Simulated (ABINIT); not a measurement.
InAs

Input

```
# Datasets: ground state, then fixed potential
ndtset 2

# Pseudopotentials
pp_dirpath "./"
pseudos "In.hgh, As.hgh"

# Structure
acell 4.2680965312 4.2680965312 4.2680965312 Angstrom
rprim
     0.0000000000     0.7071067812     0.7071067812
     0.7071067812     0.0000000000     0.7071067812
     0.7071067812     0.7071067812     0.0000000000
ntypat 2
znucl 49 33
natom 2
typat 1 2
xred
     0.0000000000     0.0000000000     0.0000000000
     0.7500000000     0.7500000000     0.7500000000

# Plane-wave basis
ecut 18.0

# Exchange and correlation
ixc 7

# Bands and occupations
occopt 3
tsmear 0.05 eV

# SCF cycle
nstep 100

# Output
iomode 3
prtwf 0
prteig 0
prtebands 0
enunit 2
prtden1 1
prtvha1 1
prtvclmb1 1
prtpot1 1
prtelf1 1

# Dataset 1
kptopt1 1
ngkpt1 8 8 8
nshiftk1 1
shiftk1 0.0 0.0 0.0
nband1 8
tolvrs1 1.0e-10

# Dataset 2: bands along G-X-W-K-G-L-U-W-L-K
iscf2 -2
getden2 1
nband2 12
nbdbuf2 2
tolwfr2 1.0e-12
kptopt2 -9
ndivsm2 5
prteig2 1
prtvol2 -3
kptbounds2
     0.0000000000     0.0000000000     0.0000000000
     0.5000000000     0.0000000000     0.5000000000
     0.5000000000     0.2500000000     0.7500000000
     0.3750000000     0.3750000000     0.7500000000
     0.0000000000     0.0000000000     0.0000000000
     0.5000000000     0.5000000000     0.5000000000
     0.6250000000     0.2500000000     0.6250000000
     0.5000000000     0.2500000000     0.7500000000
     0.5000000000     0.5000000000     0.5000000000
     0.3750000000     0.3750000000     0.7500000000
```

Run with:

```sh
abinit run.abi > log 2>&1
```

Below, planes, directions and counts refer to the conventional cell (a = 6.04 Å, b = 6.04 Å, c = 6.04 Å, α = 90.00°, β = 90.00°, γ = 90.00°).

Space group F-43m; computed pressure about −3 GPa in this cell.

Method: Kohn-Sham DFT of a periodic cell, LDA, HGH LDA (ABINIT).

Core electrons are replaced by pseudopotentials, and the valence fields are smoothed inside the atomic spheres.

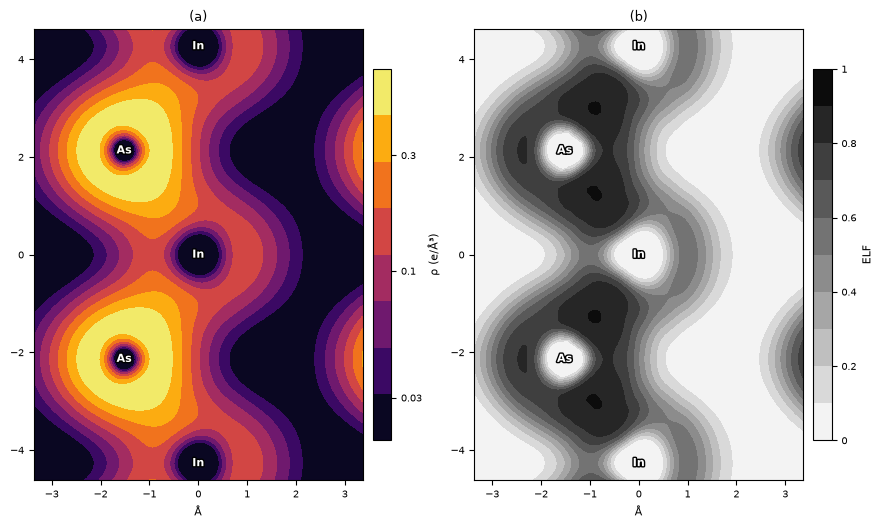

Figure 1. (a) valence charge density (pseudo); (b) electron localisation function on the (110) plane of the conventional cell.

**What do the fields say about this system?**

- Atoms in the plane: In and As.
- In–As (2.61 Å): ρ at the midpoint is about 0.37 e/Å³; the ELF peaks at about 0.90 between the atoms, as expected for localised, covalent bonding.
- Between the atoms the lowest density in this plane is 0.01 e/Å³.

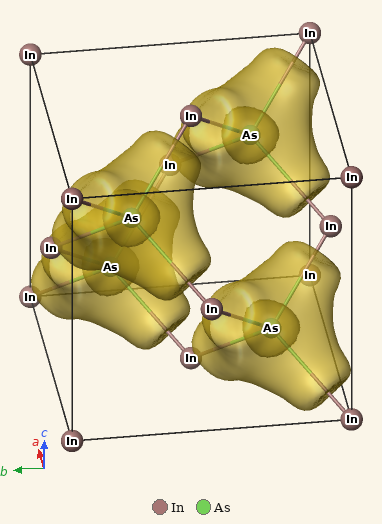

Figure 2. Isosurface of the ELF at 0.65 (yellow), seen at an oblique angle. Only the valence region is drawn (cores and ρ < 0.01 e/Å³ removed). Sticks mark near contacts.

**What do the ELF domains correspond to?**

At this value the surface marks out four regions wrapped around As (the valence shell of each), counted in one cell of 8 atoms. Regions shared between cells count once.

The LDA band structure behind this (2 atoms in its input) took 20 s of wall time on one thread of Arm Neoverse V2. The host was shared with other jobs, which can slow a run.
